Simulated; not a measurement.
# GeH (doublet): correlated methods under varied settings at distance Ge1–H2 = 1.784 Å

What do other methods and options give for GeH (doublet) at this geometry, and how long do they take?

Method: the settings change from run to run; program: unnamed code, Gaussian basis.

19 further runs of the same task are left out: 13 that didn't finish, 6 set aside as unsound or not needed.

**1. What is computed**

The geometry derives from a PBE0/def2-TZVP stationary point (not a proven minimum). One bond is set to the value named and the two fragments are kept rigid. No spin-orbit coupling is included. The filled d shell of Ge may be among the frozen orbitals whatever the setting's name suggests; the logs give the count.

2 atoms, charge 0, spin multiplicity 2.

Atoms are counted from 1 here; the program's logs count them from 0.

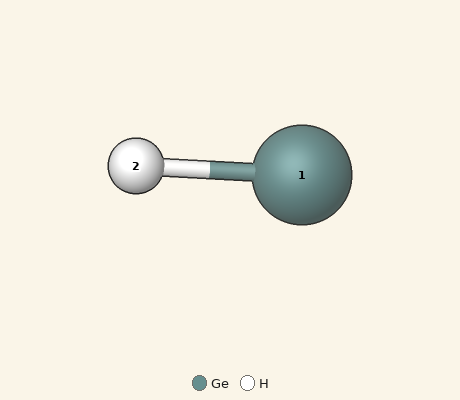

The geometry (germanium teal, hydrogen white); atoms are numbered from 1 in the order of the file.

**2. CCSD/cc-pVDZ**

Contents of in.yaml:

```yaml
crystal:
  periodic: [false, false, false]
  atoms:
    - {symbol: Ge, position_ang: [0.000000, 0.000000, 0.000000]}
    - {symbol: H, position_ang: [0.000000, 0.000000, 1.784000]}
basis:
  gaussian: {orbitals: cc-pVDZ}
magnetization: {spin_polarized: true, initial_magnetization: 1}
hamiltonian: {xc: {name: B3LYP}}
correlation: {method: ccsd, electrons: outside_noble_gas}
```

Command:

```sh
> dft run in.yaml --threads 1 --pin off --events-out ev --progress --plain --max-ram 2393MiB
```

Output:

```text
Functional definition: B3LYP
  name "B3LYP"
  cite "Stephens, Devlin, Chabalowski & Frisch, J. Phys. Chem. 98, 11623 (1994) doi:10.1021/j100096a001"
  cite "Becke, Phys. Rev. A 38, 3098 (1988) doi:10.1103/PhysRevA.38.3098"
  cite "Lee, Yang & Parr, Phys. Rev. B 37, 785 (1988) doi:10.1103/PhysRevB.37.785"
  cite "Vosko, Wilk & Nusair, Can. J. Phys. 58, 1200 (1980) doi:10.1139/p80-159"
  parameter a0 = 0.2
  parameter ax = 0.72
  parameter ac = 0.81
  exchange = (1 - a0 - ax)*slater_x + ax*b88_x + a0*exact_x
  correlation = (1 - ac)*vwn_rpa_c + ac*lyp_c
373 factors; integrals over basis functions are off by at most 1.4e-3 eV
mean field evaluation 1: about -56532.4675 eV, gradient 5.9e0 eV
mean field evaluation 2: about -56532.4729 eV, gradient 5.8e0 eV
mean field evaluation 4: about -56532.7981 eV, gradient 5.6e-1 eV
mean field evaluation 8: about -56532.8021 eV, gradient 1.4e-2 eV
mean field evaluation 16: about -56532.8021 eV, gradient 3.9e-6 eV
mean field -56532.80212416 eV, -2077.5421587533 hartree, gradient 3.8e-6 eV, S^2 0.752510; 2 other end points of the search recorded, 0 dependent functions left out
14 core orbitals not correlated: weight in the atoms' cores, before any rotation towards them, 1.000 or more for the frozen orbitals, at most 0.000 for the correlated occupied ones
reference -56486.58542267 eV, -2075.8437263005 hartree; 3, 2 occupied and 15, 16 virtual orbitals, 373 factors
second order -1.76644522 eV of doubles, -0.10744921 eV of singles
cycle   1  -2.25013047 eV  change   -3.8e-1 eV  update   5.5e-2
cycle   2  -2.41419991 eV  change   -1.6e-1 eV  update   2.2e-2
cycle   3  -2.42345747 eV  change   -9.3e-3 eV  update   5.9e-3
cycle   4  -2.42533714 eV  change   -1.9e-3 eV  update   1.7e-3
cycle   5  -2.42503386 eV  change    3.0e-4 eV  update   7.2e-4
cycle   6  -2.42495861 eV  change    7.5e-5 eV  update   3.4e-4
cycle   7  -2.42509408 eV  change   -1.4e-4 eV  update   1.1e-4
cycle   8  -2.42508579 eV  change    8.3e-6 eV  update   3.8e-5
cycle   9  -2.42507760 eV  change    8.2e-6 eV  update   1.6e-5
cycle  10  -2.42508176 eV  change   -4.2e-6 eV  update   4.3e-6
Total energy: -56489.01050443 eV, -2075.9328464112 hartree
```

Run time: 1.3 s. Hardware: 1 thread of Arm Neoverse V2, shared host.

From the report: ⟨S²⟩ of the determinant 0.753 (pure doublet: 0.75); correlation -2.4251 eV; T1 0.017; largest double amplitude 0.11. The orbitals are Kohn-Sham ones, so correlation energy and T1 don't compare with those on Hartree-Fock orbitals.

**3. MRCISD+Q(relaxed)(3,5)/cc-pVDZ**

Contents of in.yaml:

```yaml
crystal:
  periodic: [false, false, false]
  atoms:
    - {symbol: Ge, position_ang: [0.000000, 0.000000, 0.000000]}
    - {symbol: H, position_ang: [0.000000, 0.000000, 1.784000]}
basis:
  gaussian: {orbitals: cc-pVDZ}
magnetization: {spin_polarized: false, initial_magnetization: 1}
correlation: {method: fic_mrcisd_q_relaxed, electrons: outside_noble_gas, active_space: {window: {electrons: 3, orbitals: 5}}}
scf: {lower_state_search: off}
```

Same command.

Output:

```text
Functional definition: HF
  name "HF"
  cite "Fock, Z. Phys. 61, 126 (1930) doi:10.1007/BF01340294"
  parent pbe
  exchange = exact_x
  correlation = 0
these checks for a lower state are left out or cut short: stability, starts, cluster_reference, orbital_swaps, neighbouring_geometries, increment
373 factors; integrals over basis functions are off by at most 1.4e-3 eV
mean field evaluation 1: about -56486.5308 eV, gradient 5.7e0 eV
mean field evaluation 2: about -56486.5311 eV, gradient 5.7e0 eV
mean field evaluation 4: about -56486.7936 eV, gradient 4.7e-1 eV
mean field evaluation 8: about -56486.7953 eV, gradient 1.7e-6 eV
mean field -56486.79525390 eV, -2075.8514374557 hartree, gradient 1.1e-6 eV, S^2 0.750000; 0 other end points of the search recorded, 0 dependent functions left out
reference -56486.79525390 eV, -2075.8514374557 hartree; 17, 16 occupied and 15, 16 virtual orbitals, 373 factors
state -56487.54356197 eV, -2075.8789372701 hartree
contracted CI cycle   1: correlation -0.00000000 eV, -0.0000000000 hartree, residual 7.61e0 eV
contracted CI cycle   2: correlation -1.53034980 eV, -0.0562393180 hartree, residual 2.03e0 eV
contracted CI cycle   3: correlation -1.62230069 eV, -0.0596184506 hartree, residual 8.51e-1 eV
contracted CI cycle   4: correlation -1.63801125 eV, -0.0601958032 hartree, residual 3.39e-1 eV
contracted CI cycle   5: correlation -1.64091239 eV, -0.0603024181 hartree, residual 1.47e-1 eV
contracted CI cycle   6: correlation -1.64147571 eV, -0.0603231197 hartree, residual 6.91e-2 eV
contracted CI cycle   7: correlation -1.64162496 eV, -0.0603286045 hartree, residual 3.29e-2 eV
contracted CI cycle   8: correlation -1.64165199 eV, -0.0603295980 hartree, residual 1.34e-2 eV
contracted CI cycle   9: correlation -1.64165643 eV, -0.0603297610 hartree, residual 5.55e-3 eV
contracted CI cycle  10: correlation -1.64165714 eV, -0.0603297870 hartree, residual 2.23e-3 eV
contracted CI cycle  11: correlation -1.64165724 eV, -0.0603297909 hartree, residual 8.88e-4 eV
state -56487.54356197 eV, -2075.8789372701 hartree; corrected -56489.27774062 eV, -2075.9426671602 hartree
Total energy: -56489.27774062 eV, -2075.9426671602 hartree
Checks for a lower state left out: stability, starts, cluster_reference, orbital_swaps, neighbouring_geometries, increment
```

Run time: 1.2 s. Hardware: 1 thread of Arm Neoverse V2, shared host.

From the report: 26 determinants; active occupations 1.95, 1.00, 0.04, 0.01, 0.00.

**4. CCSD on UHF/def2-mTZVP**

Contents of in.yaml:

```yaml
crystal:
  periodic: [false, false, false]
  atoms:
    - {symbol: Ge, position_ang: [0.000000, 0.000000, 0.000000]}
    - {symbol: H, position_ang: [0.000000, 0.000000, 1.784000]}
basis:
  gaussian: {orbitals: def2-mTZVP}
magnetization: {spin_polarized: true, initial_magnetization: 1}
hamiltonian: {pseudopotentials: {relativity: scalar}}
correlation: {method: ccsd, electrons: all}
output: {forces: true}
```

The command is unchanged.

Output:

```text
Functional definition: HF
  name "HF"
  cite "Fock, Z. Phys. 61, 126 (1930) doi:10.1007/BF01340294"
  parent pbe
  exchange = exact_x
  correlation = 0
372 factors; integrals over basis functions are off by at most 3.5e-4 eV
mean field evaluation 1: about -56954.4752 eV, gradient 5.1e0 eV
mean field evaluation 2: about -56954.4752 eV, gradient 5.1e0 eV
mean field evaluation 4: about -56954.8078 eV, gradient 1.1e0 eV
mean field evaluation 8: about -56954.8154 eV, gradient 2.1e-3 eV
mean field evaluation 16: about -56954.3928 eV, gradient 5.7e0 eV
mean field evaluation 32: about -56954.8154 eV, gradient 1.3e-6 eV
mean field evaluation 64: about -56952.6656 eV, gradient 1.2e-4 eV
mean field evaluation 96: about -56952.8690 eV, gradient 2.0e-4 eV
mean field -56954.81538839 eV, -2093.0508601629 hartree, gradient 1.3e-6 eV, S^2 0.760462; 6 other end points of the search recorded, 0 dependent functions left out
determinant -56954.81538839 eV, -2093.0508601629 hartree, with singles and doubles -56963.29695424 eV, -2093.3625519588 hartree
determinant -56952.86898024 eV, -2092.9793309826 hartree, with singles and doubles -56960.94499915 eV, -2093.2761192035 hartree
determinant -56952.66559612 eV, -2092.9718567541 hartree, with singles and doubles -56960.86801038 eV, -2093.2732899185 hartree
reference -56954.81538839 eV, -2093.0508601629 hartree; 17, 16 occupied and 22, 23 virtual orbitals, 372 factors
second order -8.62029222 eV of doubles, -0.00000000 eV of singles
cycle   1  -8.48116074 eV  change    4.1e-4 eV  update   5.8e-4
cycle   2  -8.48157802 eV  change   -4.2e-4 eV  update   4.0e-4
cycle   3  -8.48129748 eV  change    2.8e-4 eV  update   1.4e-4
cycle   4  -8.48132800 eV  change   -3.1e-5 eV  update   4.4e-5
cycle   5  -8.48140585 eV  change   -7.8e-5 eV  update   1.3e-5
cycle   6  -8.48140005 eV  change    5.8e-6 eV  update   5.8e-6
cycle   7  -8.48139514 eV  change    4.9e-6 eV  update   2.4e-6
cycle   8  -8.48139349 eV  change    1.6e-6 eV  update   5.5e-7
cycle   9  -8.48139435 eV  change   -8.6e-7 eV  update   2.2e-7
the calculation of the forces begins
Total energy: -56963.29678274 eV, -2093.3625456564 hartree
Relativity: scalar
Atom 0 at     0.000000     0.000000     0.000000 Å, force     0.000000    -0.000000     1.518827 eV/Å
Atom 1 at     0.000000     0.000000     1.784000 Å, force     0.000000     0.000000    -1.518827 eV/Å
Dipole moment:    -0.000000     0.000000    -0.115362 e Å
```

Wall time 8.5 s (1 thread of Arm Neoverse V2, shared host).

From the report: ⟨S²⟩ of the determinant 0.760 (pure doublet: 0.75); correlation -8.4814 eV; T1 0.009; largest double amplitude 0.10.

**5. CCSDT(Q) on UHF/x2c-TZVPPall**

Contents of in.yaml:

```yaml
crystal:
  periodic: [false, false, false]
  atoms:
    - {symbol: Ge, position_ang: [0.000000, 0.000000, 0.000000]}
    - {symbol: H, position_ang: [0.000000, 0.000000, 1.784000]}
basis:
  gaussian: {orbitals: x2c-TZVPPall}
magnetization: {spin_polarized: true, initial_magnetization: 1}
correlation: {method: ccsdt_q, electrons: outside_noble_gas}
```

The command is unchanged.

Output:

```text
Functional definition: HF
  name "HF"
  cite "Fock, Z. Phys. 61, 126 (1930) doi:10.1007/BF01340294"
  parent pbe
  exchange = exact_x
  correlation = 0
669 factors; integrals over basis functions are off by at most 1.7e-7 eV
mean field evaluation 1: about -57078.8527 eV, gradient 5.4e0 eV
mean field evaluation 2: about -57078.8528 eV, gradient 5.4e0 eV
mean field evaluation 4: about -57079.2389 eV, gradient 1.2e0 eV
mean field evaluation 8: about -57079.2482 eV, gradient 8.5e-4 eV
mean field evaluation 16: about -57079.2481 eV, gradient 1.2e-1 eV
mean field evaluation 32: about -57079.2074 eV, gradient 4.8e-1 eV
mean field evaluation 64: about -57077.0691 eV, gradient 2.0e0 eV
mean field evaluation 96: about -57079.2482 eV, gradient 1.6e-2 eV
mean field evaluation 128: about -57077.1457 eV, gradient 6.5e-1 eV
mean field -57079.24820282 eV, -2097.6236817496 hartree, gradient 4.2e-6 eV, S^2 0.763612; 6 other end points of the search recorded, 0 dependent functions left out
determinant -57079.24820282 eV, -2097.6236817496 hartree, with singles and doubles -57081.96055462 eV, -2097.7233588397 hartree
determinant -57077.29751675 eV, -2097.5519953589 hartree, with singles and doubles -57079.39177890 eV, -2097.6289580734 hartree
determinant -57077.15661205 eV, -2097.5468172065 hartree, with singles and doubles -57079.38467469 eV, -2097.6286969983 hartree
14 core orbitals not correlated: weight in the atoms' cores, before any rotation towards them, 1.000 or more for the frozen orbitals, at most 0.000 for the correlated occupied ones
reference -57079.24820282 eV, -2097.6236817496 hartree; 3, 2 occupied and 45, 46 virtual orbitals, 669 factors
second order -2.06002460 eV of doubles, -0.00000000 eV of singles
cycle   1  -2.44625293 eV  change   -3.9e-1 eV  update   6.3e-2
cycle   2  -2.72007891 eV  change   -2.7e-1 eV  update   2.9e-2
cycle   3  -2.72791771 eV  change   -7.8e-3 eV  update   7.6e-3
cycle   4  -2.73172535 eV  change   -3.8e-3 eV  update   3.3e-3
cycle   5  -2.73187697 eV  change   -1.5e-4 eV  update   1.1e-3
cycle   6  -2.73117077 eV  change    7.1e-4 eV  update   6.1e-4
cycle   7  -2.73164150 eV  change   -4.7e-4 eV  update   3.2e-4
cycle   8  -2.73175313 eV  change   -1.1e-4 eV  update   1.1e-4
cycle   9  -2.73167200 eV  change    8.1e-5 eV  update   4.5e-5
cycle  10  -2.73167650 eV  change   -4.5e-6 eV  update   1.8e-5
cycle  11  -2.73168260 eV  change   -6.1e-6 eV  update   8.1e-6
cycle  12  -2.73168346 eV  change   -8.6e-7 eV  update   2.8e-6
cycle  13  -2.73168189 eV  change    1.6e-6 eV  update   1.2e-6
cycle  14  -2.73168122 eV  change    6.7e-7 eV  update   3.8e-7
cycle  15  -2.73168124 eV  change   -2.1e-8 eV  update   1.4e-7
perturbative correction -0.00188738 eV, -0.0000693600 hartree
Total energy: -57081.98177144 eV, -2097.7241385436 hartree
Relativity: scalar
```

Wall time 13 s (1 thread of Arm Neoverse V2, shared host).

From the report: ⟨S²⟩ of the determinant 0.764 (pure doublet: 0.75); correlation -2.7336 eV; T1 0.016; largest double amplitude 0.09.

**6. The runs in one table**

| level | correlated | functions | energy (eV) | time |
| --- | --- | --- | --- | --- |
| CCSD/cc-pVDZ (on B3LYP orbitals) | outside noble gas | 32 | -56489.0105 | 1.3 s |
| MRCISD+Q(relaxed)(3,5)/cc-pVDZ | outside noble gas | 32 | -56489.2777 | 1.2 s |
| CCSD on UHF/def2-mTZVP (relativity set) | all | 39 | -56963.2968 | 8.5 s |
| CCSDT(Q) on UHF/x2c-TZVPPall | outside noble gas | 62 | -57081.9818 | 13 s |

**7. Outcome**

| quantity | value |
| --- | --- |
| runs | 4 |
| quickest | MRCISD+Q(relaxed)(3,5)/cc-pVDZ, 1.2 s |
| slowest | CCSDT(Q) on UHF/x2c-TZVPPall, 13 s |

**Reading.** Total energies in different bases, with other cores or another treatment of relativity can't be set against each other. CCSDT(Q) on UHF/x2c-TZVPPall took 11 times as long as MRCISD+Q(relaxed)(3,5)/cc-pVDZ; the jobs differ in more than the method.
